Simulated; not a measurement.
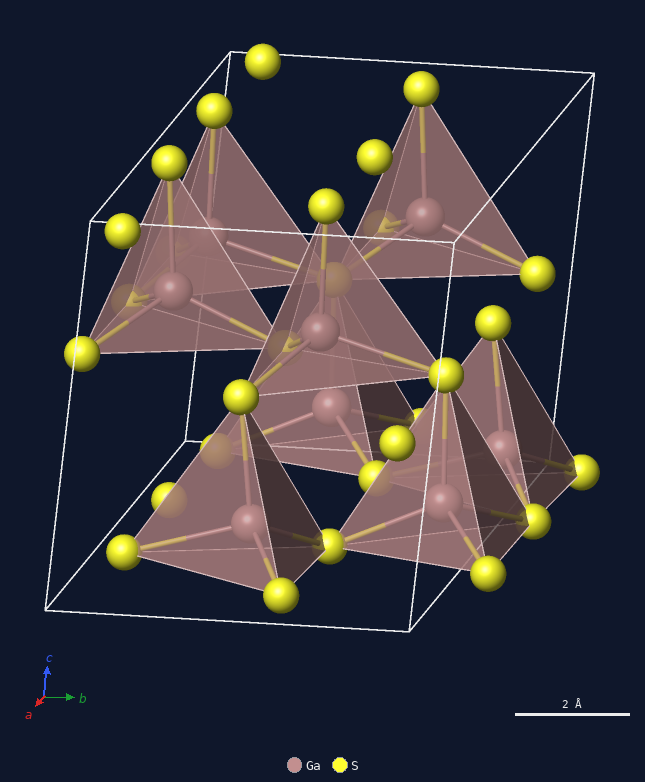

Figure 1. The structure as given in the input (polyhedral view of the cell 2 times as large as that of the calculation, set on its symmetry axes, seen slightly off an axis; polyhedra are completed across the faces of the cell).

## Band-structure calculation, with input and output: Ga2S3

Ga2S3 (Cc, 10 atoms in the cell), computed with DFT r2SCAN, scalar-relativistic, plane waves, PAW, no spin polarisation.

The structure derives from an entry of the Crystallography Open Database. Figures and captions count atoms from 1; the log counts them from 0 in places.

What the program printed
```
scf.n_extra_bands = 25 over 44 filled bands (N_el = 88.0): the run solves 69 bands
Engine: dft, x86_64-unknown-linux-gnu
Pseudopotentials: kind: paw
Pseudopotential: Ga, paw, valence charge 13, recommended cutoff 500 eV (meta_gga), Ga.paw
Pseudopotential: S, paw, valence charge 6, recommended cutoff 500 eV (meta_gga), S.paw
Functional definition: r2SCAN
  parameter k0 = 0.174
  parameter k1 = 0.065
  parameter a1 = 4.9479
  exchange = r2scan_x(k0 = k0, k1 = k1, a1 = a1)
  correlation = r2scan_c
Crystal: 10 atoms, lattice volume = 228.531 Å³
Basis set: ecut = 500 eV, 5771 PW (Γ), exchange–correlation on 200×200×216 points (64 copies of the dense FFT grid, shifted against one another)
Bands: 69, of which v1, the nominal top of the filled ones, is band 44 counted from 1 (43 counted from 0)
Symmetry: 2 space group operations
Space group: Cc (ITA 9), of the structure as read, at distance tolerance 6.1e-5 Å
k-points: 68 of 216 (time reversal used)
Non-local potential: Ga, projectors of the file, l = 0: 2, l = 1: 2, l = 2: 3, l = 3: 1
Non-local potential: S, projectors of the file, l = 0: 2, l = 1: 2, l = 2: 2
PAW form: soft (Blöchl's): semilocal exchange-correlation on the pseudo side does not see the compensation charge
PAW frozen core: Ga, regenerated for the run's functional (the file was generated under x = pbe(κ = 0.804, μ = 0.2195149727645171), c = pbe(β = 0.06672455060314922))
PAW frozen core: S, regenerated for the run's functional (the file was generated under x = pbe(κ = 0.804, μ = 0.2195149727645171), c = pbe(β = 0.06672455060314922))
PAW one-centre angular grid: Ga, 590 points (default); XC on 160 Gauss nodes
PAW one-centre angular grid: S, 302 points (default); XC on 160 Gauss nodes
Initial density: superposition of atomic densities (neutral atoms: chi_scale 0, normalization atom), corrected by the library's trained network
Initial wavefunctions: pseudopotential atomic-orbital guess
Functional: x = r2scan, c = r2scan; τ floored in thin density (d = 2e-4 eV/Å³)
SCF iter   1: F=—  HF=-20603.999244 eV  |F-HF|=—  |Δ(HF+E_count)|=         —  Δρ=8.42e-3  dr2=6.87e-2  dr2_τ=5.13e-2  ethr=1.77e-3  ⟨swp⟩=6.0  Hψ=20321  notcnv=0  defer=479
preconditioner: auto → Resta (q_TF=auto, 2.327 Å⁻¹)  ε∞=2.8  [insulator: Δε(μ)=2.114 eV  Ē_g=17.080 eV  σ=0.020 eV  W_gap=1.00  n_scr=58 (ndim 8)  ℏωp=23.0 eV  f_vac=0.039  D(μ)=0.00/eV (n_scr^D=0)  ε∞_Penn≈2.8]
SCF iter   2: F=—  HF=-20604.037644 eV  |F-HF|=—  |Δ(HF+E_count)|=   3.84e-2  Δρ=3.07e-3  dr2=1.58e-2  dr2_τ=4.35e-4  ethr=7.81e-5  ⟨swp⟩=2.0  Hψ=8726  notcnv=0  defer=1409
SCF iter   3: F=—  HF=-20604.035974 eV  |F-HF|=—  |Δ(HF+E_count)|=   1.67e-3  Δρ=2.11e-3  dr2=5.31e-3  dr2_τ=4.05e-5  ethr=1.80e-5  ⟨swp⟩=2.0  Hψ=6566  notcnv=0  defer=1409
SCF iter   4: F=—  HF=-20604.036114 eV  |F-HF|=—  |Δ(HF+E_count)|=   1.40e-4  Δρ=1.74e-4  dr2=5.36e-5  dr2_τ=7.98e-6  ethr=6.04e-6  ⟨swp⟩=2.9  Hψ=6326  notcnv=0  defer=1409
SCF iter   5: F=—  HF=-20604.036076 eV  |F-HF|=—  |Δ(HF+E_count)|=   3.82e-5  Δρ=6.29e-5  dr2=7.12e-6  dr2_τ=4.07e-7  ethr=6.09e-8  ⟨swp⟩=2.0  Hψ=4879  notcnv=0  defer=1409
SCF iter   6: F=—  HF=-20604.036085 eV  |F-HF|=—  |Δ(HF+E_count)|=   8.73e-6  Δρ=1.59e-5  dr2=6.37e-7  dr2_τ=2.46e-8  ethr=8.09e-9  ⟨swp⟩=2.9  Hψ=6275  notcnv=0  defer=1409
SCF iter   7: F=-20604.036085 eV  HF=-20604.036085 eV  |F-HF|=2.47e-8  |Δ(HF+E_count)|=   3.98e-7  Δρ=3.96e-6  dr2=4.96e-8  dr2_τ=2.10e-9  ethr=1.14e-10  ⟨swp⟩=16.9  Hψ=39835  notcnv=0
SCF 1 converged in 7 iterations: F = -20604.036085 eV  dr2 = 4.96e-8
  greatest PAW one-centre occupation: 0.994 electrons in one spin orbital (limit 2), on the Ga atom at site 1 (counted from 0), in its partial waves of l = 2
```

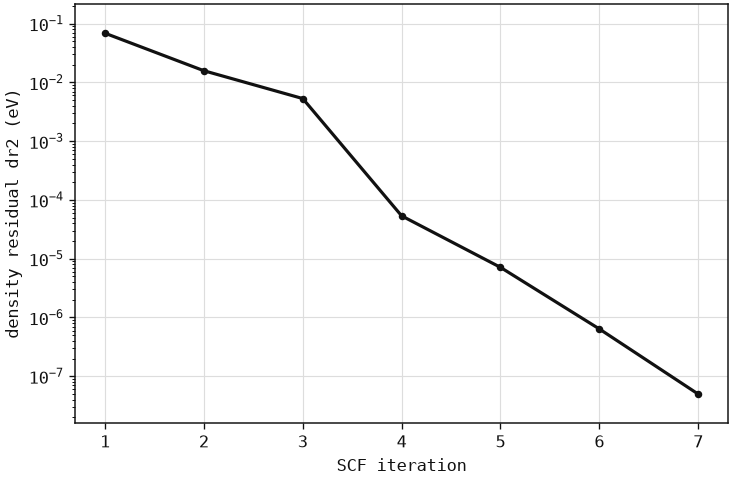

Figure 2. Convergence of the self-consistent field: density residual dr2 against the SCF iteration. The residual falls at every step.

```
NSCF: frozen V_eff on 130 k-points
NSCF: frozen V_eff on 205 k-points
SCF converged after 7 iterations
Free energy (F): -20604.036085 eV
Harris-Foulkes:  -20604.036085 eV  (|F-HF|=2.47e-8)
Internal energy: -20604.036085 eV  (E = F + TS)
E sigma→0 (E₀):  -20604.036085 eV
Fermi energy:    5.724262 eV
--- Per-component energies (eV) ---
  E_band       = -461.947908
  E_kinetic    = 1092.148878
  E_local      = -10369.122390  (includes V_loc(G=0)·N_el)
  E_nonlocal   = 1888.334207
  E_hartree    = 4717.997996
  E_xc         = -793.419503
  E_vxc        = -796.084892  (∫ρ·V_xc dr)
  E_paw        = -11684.903496  (= ΣΔE_a)
  E_vpaw       = -1752.009057  (= ΣTr[D̂ρ^β])
  E_aug_tail   = -0.000162  (compensation charges beyond the density's cutoff)
  E_vtau       = 38.777810  (kinetic-family band-sum trace: ∫τ·v_τ [+ j·A + Jᵃ·Aᵃ] dr)
  E_ewald      = -5451.800734
  E_core_change = -3.270880  (= ΣΔE_core)
  E_smearing   = -0.000000  (= −TS)
  E_closure    = 0.000000  (closes the sum)
  Σ components = -20604.036085   (vs F -20604.036085, Δ=0.00e0)
--- Forces (eV/Å), atoms counted from 1 ---
  atom   1  Ga     0.01860547    -0.03169024    -0.01067911
  atom   2  Ga     0.01860547     0.03169024    -0.01067911
  atom   3  Ga    -0.02479418     0.00573103    -0.00721710
  atom   4  Ga    -0.02479418    -0.00573103    -0.00721710
  atom   5  S      0.18416246     0.10768929     0.19988149
  atom   6  S      0.18416246    -0.10768929     0.19988149
  atom   7  S     -0.02982290     0.19653708    -0.07313397
  atom   8  S     -0.02982290    -0.19653708    -0.07313397
  atom   9  S     -0.14814438     0.09095331    -0.10887826
  atom  10  S     -0.14814438    -0.09095331    -0.10887826
  max |Σ_I F_I| component: 5.39e-5 eV/Å
--- Stress (GPa, compression-positive) ---
       -2.451440       0.000000      -0.165214
        0.000000      -2.518766       0.000000
       -0.165215       0.000000      -2.292520
  P = ⅓ Tr σ = -2.4209 GPa (-24.209 kbar)
--- Band table (eV; the first three rows and the last of 68) ---
  k-point 0: bands = ["-10.7548", "-10.7280", "-10.7237", "-10.6903", "-10.6375", "-10.4856", "-10.4817", "-10.4737", "-10.4608", "-10.4586", "-10.4407", "-10.4244", "-10.3895", "-10.3800", "-10.3743", "-10.3731", "-10.3713", "-10.3660", "-10.3619", "-10.3580", "-9.7088", "-8.0406", "-7.8792", "-7.8757", "-7.2452", "-7.1527", "-2.4320", "-2.3264", "-2.0795", "0.3255", "0.5484", "0.5771", "1.1010", "1.3149", "1.3275", "1.9596", "2.1871", "2.6146", "3.0788", "3.3191", "3.5812", "3.9164", "4.1131", "4.6511", "6.7974", "7.3749", "7.9910", "8.3738", "9.4117", "9.8462", "10.2919", "10.5699", "10.7117", "10.8487", "11.4297", "11.5937", "11.6957", "12.1099", "12.2934", "12.5577", "12.9434", "13.6608", "14.0748", "14.2129", "14.4238", "14.6771", "14.7258", "14.9548", "15.2292"]
  k-point 1: bands = ["-10.7502", "-10.7295", "-10.7234", "-10.6919", "-10.6340", "-10.5053", "-10.4847", "-10.4730", "-10.4627", "-10.4597", "-10.4388", "-10.4252", "-10.3898", "-10.3816", "-10.3744", "-10.3728", "-10.3691", "-10.3665", "-10.3625", "-10.3570", "-9.6130", "-8.1997", "-7.8816", "-7.8790", "-7.2222", "-7.1548", "-2.3735", "-2.2835", "-1.8189", "0.1985", "0.6180", "0.7797", "0.8006", "1.3388", "1.5423", "1.6009", "2.0644", "2.5787", "3.0722", "3.3111", "3.5857", "3.7716", "4.0767", "4.4693", "7.2076", "7.4201", "8.1843", "8.4671", "8.9123", "10.2326", "10.4364", "10.4654", "10.8044", "11.1131", "11.1248", "11.5478", "11.6665", "12.0806", "12.2805", "12.6095", "13.1762", "13.6063", "13.9467", "14.3108", "14.3757", "14.7454", "14.9482", "14.9680", "15.3132"]
  k-point 2: bands = ["-10.7409", "-10.7328", "-10.7196", "-10.6975", "-10.6219", "-10.5533", "-10.4822", "-10.4730", "-10.4658", "-10.4619", "-10.4348", "-10.4274", "-10.3895", "-10.3849", "-10.3730", "-10.3716", "-10.3678", "-10.3674", "-10.3614", "-10.3562", "-9.3553", "-8.5679", "-7.8865", "-7.8855", "-7.1896", "-7.1605", "-2.2391", "-2.1854", "-1.1486", "0.1246", "0.3496", "0.4998", "1.0634", "1.3016", "1.3143", "1.6771", "2.0991", "2.1296", "2.9266", "3.3092", "3.4924", "3.5692", "4.0140", "4.2472", "7.6421", "7.8087", "8.5832", "8.6693", "8.9038", "9.6720", "10.2748", "10.7895", "10.8090", "11.1401", "11.3093", "11.4550", "11.8094", "12.1877", "12.2279", "12.6458", "13.2656", "13.5442", "14.0236", "14.3165", "14.5274", "14.6983", "14.9090", "15.1012", "15.2140"]
  k-point 67: bands = ["-10.7424", "-10.7424", "-10.6917", "-10.6917", "-10.6197", "-10.6197", "-10.4683", "-10.4683", "-10.4558", "-10.4558", "-10.4356", "-10.4356", "-10.3899", "-10.3899", "-10.3774", "-10.3774", "-10.3641", "-10.3641", "-10.3567", "-10.3567", "-8.8624", "-8.8624", "-7.9845", "-7.9845", "-7.2605", "-7.2605", "-2.1512", "-2.1512", "-0.7372", "-0.7372", "0.5140", "0.5140", "1.4942", "1.4942", "1.8335", "1.8335", "2.4182", "2.4182", "2.9181", "2.9181", "3.2703", "3.2703", "4.1226", "4.1226", "7.5519", "7.5519", "8.2628", "8.2628", "9.1462", "9.1462", "9.8730", "9.8730", "10.3284", "10.3284", "11.5195", "11.5195", "11.9517", "11.9517", "13.0854", "13.0854", "13.3828", "13.3828", "13.8610", "13.8610", "14.7061", "14.7061", "15.0534", "15.0534", "15.7025"]
--- Löwdin populations: 10 sites ---
  site symbol       q [e]
     0     Ga     12.6352
     1     Ga     12.6352
     2     Ga     12.6277
     3     Ga     12.6277
     4      S      6.2445
     5      S      6.2445
     6      S      6.1432
     7      S      6.1432
     8      S      6.1467
     9      S      6.1467
  spilling = 0.004609 (of n_electrons = 88.000000)
--- Bader charges: 10 sites ---
  site symbol  charge [e]  shift [e]
     0     Ga      1.3093     0.0046
     1     Ga      1.3093     0.0046
     2     Ga      1.3108     0.0046
     3     Ga      1.3108     0.0046
     4      S     -0.8471     0.0036
     5      S     -0.8471     0.0036
     6      S     -0.8902     0.0029
     7      S     -0.8902     0.0029
     8      S     -0.8828     0.0027
     9      S     -0.8828     0.0027
  estimated error of the sums over rays = 4.0e-4 e
```

File populations.tsv
```
# site	symbol	l	j	q
# orbitals = lowdin
# n_electrons = 88.000000
# spilling = 0.004609
0	Ga	0_4S	-	1.008751
0	Ga	1_4P	-	1.636351
0	Ga	2_3D	-	9.990085
1	Ga	0_4S	-	1.008751
1	Ga	1_4P	-	1.636351
1	Ga	2_3D	-	9.990085
2	Ga	0_4S	-	1.007181
2	Ga	1_4P	-	1.630411
2	Ga	2_3D	-	9.990059
3	Ga	0_4S	-	1.007181
3	Ga	1_4P	-	1.630411
3	Ga	2_3D	-	9.990059
4	S	0_3S	-	1.663917
4	S	1_3P	-	4.580595
5	S	0_3S	-	1.663917
5	S	1_3P	-	4.580595
6	S	0_3S	-	1.622301
6	S	1_3P	-	4.520906
7	S	0_3S	-	1.622301
7	S	1_3P	-	4.520906
8	S	0_3S	-	1.626380
8	S	1_3P	-	4.520275
9	S	0_3S	-	1.626380
9	S	1_3P	-	4.520275
```

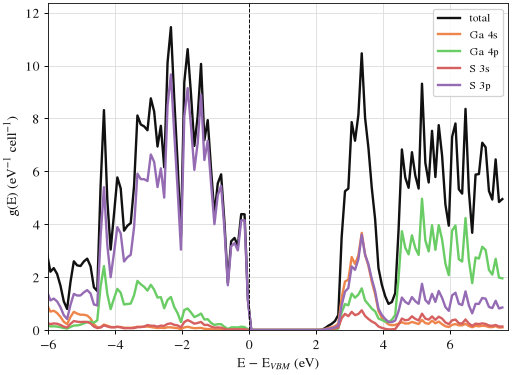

Figure 3. Density of states (projected on Löwdin-orthogonalised atomic shells), with energies from the valence-band top. There is a gap of 2.15 eV on the k-point mesh.

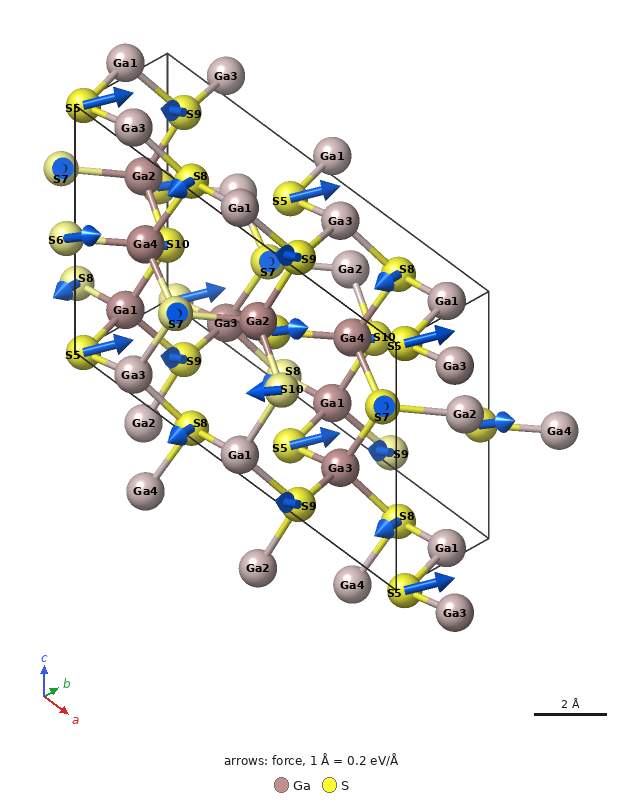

Figure 4. Forces on the atoms as blue arrows (ball-and-stick view of the cell 2 times as large as that of the calculation, set on its symmetry axes, seen slightly off an axis; neighbours outside the cell are drawn fainter; atoms are numbered from 1 in the order of the input). The largest act on S5, S6 (0.29 eV/Å); S7, S8 (0.21 eV/Å); S9, S10 (0.21 eV/Å). The geometry is not a stationary point of this energy.

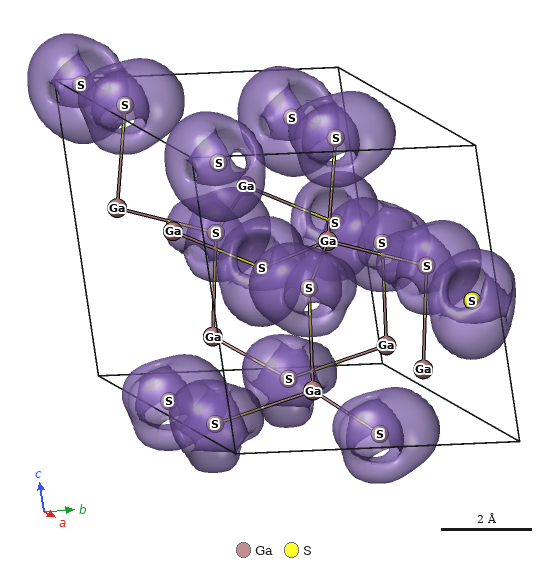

Figure 5. Isosurface of the electron localisation function at 0.8 (purple), seen slightly off an axis. Core shells and regions of very low density are left out. Sticks mark near contacts. The outline is the cell set on symmetry axes. Profiles from the grid: Ga–S (2.22 Å): the ELF is about 0.70 at the midpoint. Ga–S (2.34 Å): the ELF is about 0.70 at the midpoint. Core electrons are frozen (PAW), so the fields are smoothed inside the atomic spheres.

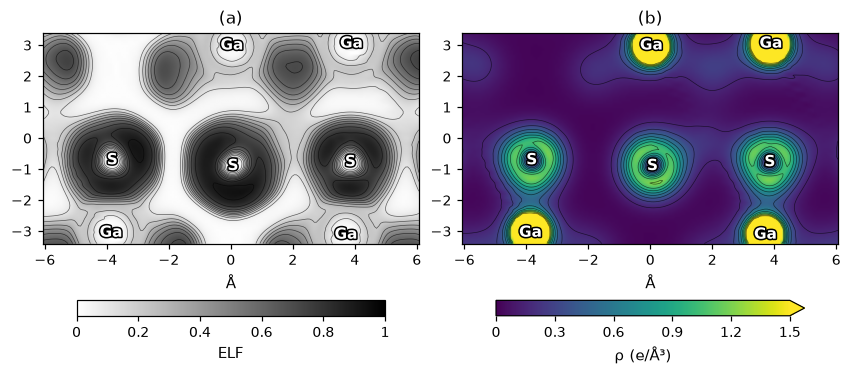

Figure 6. (a) ELF; (b) valence electron density on the (010) plane of the conventional cell. Atoms in the plane: Ga and S. Ga–S (2.34 Å): ρ at the midpoint is about 0.56 e/Å³; the ELF is about 0.70 at the midpoint. Away from the nuclei the density in this plane falls to 0.02 e/Å³ at its lowest.

The run was set up as follows.

The input
```yaml
crystal:
  lattice:
    - [5.7183826344, -3.2747478652, 0.0285630321]
    - [5.7183826344, 3.2747478652, 0.0285630321]
    - [-3.7109156732, 0.0, 6.083359675]
  atoms:
    - { symbol: Ga, position: [0.6389868053, 0.4434702013, 0.1266873621] }
    - { symbol: Ga, position: [0.4434702013, 0.6389868053, 0.6266873621] }
    - { symbol: Ga, position: [0.2655150879, 0.1359072572, 0.1164869173] }
    - { symbol: Ga, position: [0.1359072572, 0.2655150879, 0.6164869173] }
    - { symbol: S, position: [0.9083428536, 0.0917528564, 0.9794522501] }
    - { symbol: S, position: [0.0917528564, 0.9083428536, 0.4794522501] }
    - { symbol: S, position: [0.423881108, 0.2518059241, 0.4999364386] }
    - { symbol: S, position: [0.2518059241, 0.423881108, 0.9999364386] }
    - { symbol: S, position: [0.580583272, 0.758334634, 0.0102470318] }
    - { symbol: S, position: [0.758334634, 0.580583272, 0.5102470318] }
basis:
  ecutwfc: 500
kpoints:
  mp_grid: { grid: [6, 6, 6] }
  band_path:
    path:
      - [[0.0, 0.0, 0.0], [-0.36181415, 0.36181415, 0.0]]
      - [[-0.63818585, -0.36181415, 0.0], [-0.5, -0.5, 0.0], [0.0, 0.0, 0.0], [-0.5, -0.5, 0.5], [-0.73087595, -0.26912405, 0.5]]
      - [[-0.26912405, 0.26912405, 0.5], [0.0, 0.0, 0.5], [0.0, 0.0, 0.0]]
      - [[-0.5, 0.0, 0.5], [0.0, 0.0, 0.0], [-0.5, 0.0, 0.0]]
    npoints: 14
hamiltonian:
  xc: r2scan
scf:
  occupations: { method: gaussian, width: 0.02 }
  n_extra_bands: 25
output:
  forces: true
  stress: true
  eigenvalues: true
  populations: true
  dos: { projected: true, de: 0.02, nscf_kmesh: { grid: [9, 9, 9] } }
  bader: true
  write_density: true
  write_potential: true
  elf: true
  volumetric_format: npy
```

Launched with:
```bash
dft run input.yaml --threads 8 --pin off --max-ram 22528MiB --backend cpu --events-out ev --progress --plain --runs-dir out
```

Key numbers

- outcome: converged
- space group (tolerance 0.01 Å): Cc (9)
- electrons treated: 88
- free energy: −20604.0361 eV
- Fermi energy: 5.724 eV
- gap on the k-point mesh: 2.15 eV
- gap on the band path: 2.14 eV
- pressure: −2.42 GPa
- largest force (length of the vector): 0.292 eV/Å
- hardware: 8 threads of AMD EPYC (Zen 3), 189 GiB of memory available, shared host
- wall time: 3.7 min (CPU time 29 min)
- peak memory: 3.4 GiB
